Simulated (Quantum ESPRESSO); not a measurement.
# NiPSe3: which magnetic order is lowest, part 2 of 2

Wanted: the moments of NiPSe3 and the energy of each order that was tried.

Quantum ESPRESSO 7.5; LDA with U = 6 eV on Ni d (ortho-atomic projectors); plane waves with GBRV 1.5 LDA potentials, no spin-orbit coupling.

So far, absolute magnetization (μB): step 2 (start 1: ferro ++) 4.09.

## Step 3: Run 2, typed as antiferro +−

The input, pw.in:

```
&CONTROL
  calculation = 'scf'
  prefix = 'pwscf'
  outdir = './tmp'
  pseudo_dir = './pseudo'
  disk_io = 'nowf'
/
&SYSTEM
  ibrav = 0
  nat = 10
  ntyp = 4
  ecutwfc = 40
  ecutrho = 280
  nbnd = 55
  occupations = 'smearing'
  smearing = 'fd'
  degauss = 0.00367493
  nspin = 2
  starting_magnetization(1) = 0.1111
  starting_magnetization(2) = -0.1111
  starting_magnetization(3) = 0
  starting_magnetization(4) = 0
/
&ELECTRONS
  conv_thr = 2d-08
  electron_maxstep = 150
  mixing_beta = 0.3
/
ATOMIC_SPECIES
Ni1    58.6934 ni_lda_v1.4.uspp.F.UPF
Ni2    58.6934 ni_lda_v1.4.uspp.F.UPF
P      30.9738 p_lda_v1.5.uspp.F.UPF
Se     78.9710 se_lda_v1.uspp.F.UPF
CELL_PARAMETERS angstrom
   3.0801810000   -5.3383960000    0.0000000000
   3.0801810000    5.3383960000    0.0000000000
  -2.0475230000    0.0000000000    6.6230390000
ATOMIC_POSITIONS crystal
Ni1     0.3333510000    0.6666490000    0.0000000000
Ni2     0.6666490000    0.3333510000    0.0000000000
P       0.9435870000    0.9435870000    0.8307960000
P       0.0564130000    0.0564130000    0.1692040000
Se      0.2815500000    0.2815500000    0.7688510000
Se      0.7184500000    0.7184500000    0.2311490000
Se      0.9227560000    0.5644540000    0.7689520000
Se      0.5644540000    0.9227560000    0.7689520000
Se      0.0772440000    0.4355460000    0.2310480000
Se      0.4355460000    0.0772440000    0.2310480000
K_POINTS automatic
4 4 4 0 0 0
HUBBARD {ortho-atomic}
U Ni1-3d 6.0000
U Ni2-3d 6.0000
```

Started as:

```
> OMP_NUM_THREADS=1 mpirun -n 4 pw.x -nk 4 -in pw.in > pw.out
```

The program printed:

```text
[banner, memory and clock lines left out]
Program PWSCF v.7.5 starts

     Message from routine setup:
     using ibrav=0 with symmetry is DISCOURAGED, use correct ibrav instead

     bravais-lattice index     =            0
     lattice parameter (alat)  =      11.6469  a.u.
     unit-cell volume          =    1469.8429 (a.u.)^3
     number of atoms/cell      =           10
     number of atomic types    =            4
     number of electrons       =        82.00
     number of Kohn-Sham states=           55
     kinetic-energy cutoff     =      40.0000  Ry
     charge density cutoff     =     280.0000  Ry
     scf convergence threshold =      2.0E-08
     mixing beta               =       0.3000
     number of iterations used =            8  plain     mixing
     Exchange-correlation= SLA  PZ   NOGX NOGC
                           (   1   1   0   0   0   0   0)
     Hubbard projectors: ortho-atomic
     Hubbard parameters of DFT+U (Dudarev formulation) in eV:
     U(Ni1-3d) =  6.0000
     U(Ni2-3d) =  6.0000

     Internal variables: lda_plus_u =T, lda_plus_u_kind = 0

     Internal variables: orbital_resolved =F, hub_pot_fix =F, apply_U = F

     celldm(1)=  11.646906  celldm(2)=   0.000000  celldm(3)=   0.000000
     celldm(4)=   0.000000  celldm(5)=   0.000000  celldm(6)=   0.000000

     crystal axes: (cart. coord. in units of alat)
               a(1) = (   0.499763  -0.866162   0.000000 )
               a(2) = (   0.499763   0.866162   0.000000 )
               a(3) = (  -0.332213   0.000000   1.074597 )

     reciprocal axes: (cart. coord. in units 2 pi/alat)
               b(1) = (  1.000473 -0.577259  0.309298 )
               b(2) = (  1.000473  0.577259  0.309298 )
               b(3) = ( -0.000000  0.000000  0.930581 )

     PseudoPot. # 1 for Ni read from file:
     ni_lda_v1.4.uspp.F.UPF
     Pseudo is Ultrasoft + core correction, Zval = 18.0

     PseudoPot. # 2 for Ni read from file:
     ni_lda_v1.4.uspp.F.UPF
     Pseudo is Ultrasoft + core correction, Zval = 18.0

     PseudoPot. # 3 for P  read from file:
     p_lda_v1.5.uspp.F.UPF
     Pseudo is Ultrasoft + core correction, Zval =  5.0

     PseudoPot. # 4 for Se read from file:
     se_lda_v1.uspp.F.UPF
     Pseudo is Ultrasoft + core correction, Zval =  6.0

     atomic species   valence    mass     pseudopotential
     Ni1              18.00    58.69340     Ni( 1.00)
     Ni2              18.00    58.69340     Ni( 1.00)
     P                 5.00    30.97380     P ( 1.00)
     Se                6.00    78.97100     Se( 1.00)

     Starting magnetic structure
     atomic species   magnetization
     Ni1             0.111
     Ni2            -0.111
     P               0.000
     Se              0.000

      2 Sym. Ops. (no inversion) found

   Cartesian axes

     site n.     atom                  positions (alat units)
         1        Ni1    tau(   1) = (   0.4997635   0.2886900   0.0000000  )
         2        Ni2    tau(   2) = (   0.4997635  -0.2886900   0.0000000  )
         3        P      tau(   3) = (   0.6671392  -0.0000000   0.8927709  )
         4        P      tau(   4) = (   0.0001745  -0.0000000   0.1818261  )
         5        Se     tau(   5) = (   0.0259943  -0.0000000   0.8262049  )
         6        Se     tau(   6) = (   0.6413194   0.0000000   0.2483920  )
         7        Se     tau(   7) = (   0.4877971  -0.3103475   0.8263135  )
         8        Se     tau(   8) = (   0.4877971   0.3103475   0.8263135  )
         9        Se     tau(   9) = (   0.1795165   0.3103475   0.2482835  )
        10        Se     tau(  10) = (   0.1795165  -0.3103475   0.2482835  )

     number of k points=    24  Fermi-Dirac smearing, width (Ry)=  0.0037
                       cart. coord. in units 2pi/alat
        k(    1) = (   0.0000000   0.0000000   0.0000000), wk =   0.0156250
        k(    2) = (   0.0000000   0.0000000   0.2326454), wk =   0.0312500
        k(    3) = (   0.0000000   0.0000000  -0.4652907), wk =   0.0156250
        k(    4) = (   0.2501183   0.1443148   0.0773245), wk =   0.0625000
        k(    5) = (   0.2501183   0.1443148   0.3099698), wk =   0.0625000
        [... 19 further k-points ...]

     Dense  grid:   116123 G-vectors     FFT dimensions: (  64,  64,  72)

     Smooth grid:    50317 G-vectors     FFT dimensions: (  48,  48,  54)

     Check: negative core charge=   -0.000002
     Generating pointlists ...
     new r_m :   0.1674 (alat units)  1.9496 (a.u.) for type    1
     new r_m :   0.1674 (alat units)  1.9496 (a.u.) for type    2
     new r_m :   0.1500 (alat units)  1.7471 (a.u.) for type    3
     new r_m :   0.1504 (alat units)  1.7512 (a.u.) for type    4

     Initial potential from superposition of free atoms

     starting charge      77.9994, renormalised to      82.0000

     STARTING HUBBARD OCCUPATIONS:

     =================== HUBBARD OCCUPATIONS ===================
     ------------------------ ATOM    1 ------------------------
     Tr[ns(  1)] (up, down, total) =   5.00000  3.00000  8.00000
     Atomic magnetic moment for atom   1 =   2.00000
     [... lines left out ...]
     ------------------------ ATOM    2 ------------------------
     Tr[ns(  2)] (up, down, total) =   3.00000  5.00000  8.00000
     Atomic magnetic moment for atom   2 =  -2.00000
     [... lines left out ...]
     Number of occupied Hubbard levels =   16.0000

     Atomic wfc used for Hubbard projectors are orthogonalized

     Starting wfcs are   58 randomized atomic wfcs

     Self-consistent Calculation

     iteration #  1     ecut=    40.00 Ry     beta= 0.30
     Davidson diagonalization with overlap
     ethr =  1.00E-02,  avg # of iterations =  3.9

     =================== HUBBARD OCCUPATIONS ===================
     ------------------------ ATOM    1 ------------------------
     Tr[ns(  1)] (up, down, total) =   4.35837  0.99764  5.35601
     Atomic magnetic moment for atom   1 =   3.36073
     [... lines left out ...]
     ------------------------ ATOM    2 ------------------------
     Tr[ns(  2)] (up, down, total) =   0.99743  4.35787  5.35529
     Atomic magnetic moment for atom   2 =  -3.36044
     [... lines left out ...]
     Number of occupied Hubbard levels =   10.7113

     total energy              =    -967.66684982 Ry
     estimated scf accuracy    <      25.82926022 Ry

     total magnetization       =    -0.00 Bohr mag/cell
     absolute magnetization    =     7.16 Bohr mag/cell

     iteration #  2     ecut=    40.00 Ry     beta= 0.30
     Davidson diagonalization with overlap
     ethr =  1.00E-02,  avg # of iterations =  3.0

     total energy              =    -974.74752798 Ry
     estimated scf accuracy    <      26.03957438 Ry

     total magnetization       =     0.00 Bohr mag/cell
     absolute magnetization    =     0.34 Bohr mag/cell

     [... further iterations left out ...]

     iteration # 19     ecut=    40.00 Ry     beta= 0.30
     Davidson diagonalization with overlap
     ethr =  1.27E-10,  avg # of iterations =  2.1

     total energy              =    -976.40067811 Ry
     estimated scf accuracy    <       0.00000004 Ry

     total magnetization       =     0.00 Bohr mag/cell
     absolute magnetization    =     3.31 Bohr mag/cell

     iteration # 20     ecut=    40.00 Ry     beta= 0.30
     Davidson diagonalization with overlap
     ethr =  5.42E-11,  avg # of iterations =  2.8

     Magnetic moment per site  (integrated on atomic sphere of radius R)
     atom   1 (R=0.167)  charge= 16.5980  magn=  1.3030
     atom   2 (R=0.167)  charge= 16.5980  magn= -1.3030
     atom   3 (R=0.150)  charge=  2.5260  magn=  0.0000
     atom   4 (R=0.150)  charge=  2.5260  magn=  0.0000
     atom   5 (R=0.150)  charge=  3.0034  magn=  0.0000
     atom   6 (R=0.150)  charge=  3.0034  magn=  0.0000
     atom   7 (R=0.150)  charge=  3.0024  magn=  0.0007
     atom   8 (R=0.150)  charge=  3.0024  magn= -0.0007
     atom   9 (R=0.150)  charge=  3.0024  magn= -0.0007
     atom  10 (R=0.150)  charge=  3.0024  magn=  0.0007

     End of self-consistent calculation

     =================== HUBBARD OCCUPATIONS ===================
     ------------------------ ATOM    1 ------------------------
     Tr[ns(  1)] (up, down, total) =   4.92123  3.63153  8.55276
     Atomic magnetic moment for atom   1 =   1.28970
     [... lines left out ...]
     ------------------------ ATOM    2 ------------------------
     Tr[ns(  2)] (up, down, total) =   3.63152  4.92123  8.55275
     Atomic magnetic moment for atom   2 =  -1.28971
     [... lines left out ...]
     Number of occupied Hubbard levels =   17.1055

     [... lines left out ...]
     the Fermi energy is     6.8253 ev

!    total energy              =    -976.40067816 Ry
     estimated scf accuracy    <       0.00000002 Ry
     smearing contrib. (-TS)   =      -0.00000040 Ry
     internal energy E=F+TS    =    -976.40067775 Ry

     The total energy is F=E-TS. E is the sum of the following terms:
     one-electron contribution =    -804.51437832 Ry
     hartree contribution      =     434.34241770 Ry
     xc contribution           =    -257.79386729 Ry
     ewald contribution        =    -348.70158704 Ry
     Hubbard energy            =       0.26673719 Ry

     total magnetization       =    -0.00 Bohr mag/cell
     absolute magnetization    =     3.31 Bohr mag/cell

     convergence has been achieved in  20 iterations
```

It took 9.6 min on 4 MPI ranks of Arm Neoverse N1, shared host; peak memory 1.2 GiB; 30 min of CPU time.

Spin moment in the atom's sphere by atom:

| atom | spin moment in the atom's sphere (μB) |
| --- | --- |
| Ni1 | 1.30 |
| Ni2 | -1.30 |
| P3 | 0.00 |
| P4 | 0.00 |
| Se5 | 0.00 |
| Se6 | 0.00 |
| Se7 | 0.00 |
| Se8 | 0.00 |
| Se9 | 0.00 |
| Se10 | 0.00 |

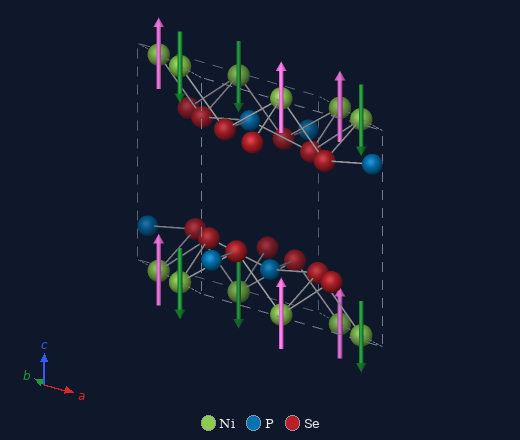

Spin moment in the atom's sphere as arrows, the longest 1.30 μB. Up and down stand for the sign. Arrows give size and sign along the axis of quantisation, drawn up and down the page. The two directions have two colours. Some periodic images of atoms are drawn too.

Read from the output:

```
smearing term TS       : 5.50e-6 eV
magnetization          : 0 μB
absolute magnetization : 3.309 μB
final state            : antiferromagnetic
```

## Step 4: Energies of the orders

An order is kept where moments of 0.15 μB or more survive with the typed signs; meshes match where a doubled cell samples the same k points as the first cell.

Orders:

| start | final state | typed order kept | energy over the lowest (meV a seeded atom) | largest site moment (μB) | net moment (μB a cell of the first run) | mesh matched | CPU time (s) |
| --- | --- | --- | --- | --- | --- | --- | --- |
| ferro ++ | ferromagnetic | yes | 58.34 | 1.353 | 3.997 | yes | 1528 |
| antiferro +- | antiferromagnetic | yes | 0 | 1.303 | 0 | yes | 1827 |

## Step 5: Occupations of the corrected shells in the lowest state

Occupations of the Hubbard shells:

| block | type | shell | spin | electrons | occupation numbers |
| --- | --- | --- | --- | --- | --- |
| 1 | Ni1 | 3d | up | 4.921 | 0.982 0.982 0.984 0.985 0.987 |
| 1 | Ni1 | 3d | down | 3.631 | 0.346 0.359 0.973 0.973 0.981 |
| 2 | Ni2 | 3d | up | 3.631 | 0.346 0.359 0.973 0.973 0.981 |
| 2 | Ni2 | 3d | down | 4.921 | 0.982 0.982 0.984 0.985 0.987 |

## Step 6: What came out

| Item | Value |
| --- | --- |
| lowest state found | antiferromagnetic (from antiferro +-) |
| largest site moment | 1.30 μB |
| next state with moments | ferromagnetic, 58.3 meV a seeded atom higher |

In words: This is the lowest of 2 collinear or spinless starts, no proof of the ground state.

[Logs and program files are shortened in this print: banners, set-up blocks, solver, clock and traceback lines can be left out without a mark of their own.]

[Logs are printed without paths, hosts, clocks, repeated set-up lines and the standing remarks that a program may print on its own settings, such as how far it seeks lower states.]

[Hosts, paths, dates, database ids (printed as entryN), source tags and the programs' standing remarks are cut or masked in the printed files.]

[Where a cell is said to come from a database of computed structures, the database is the Materials Project.]
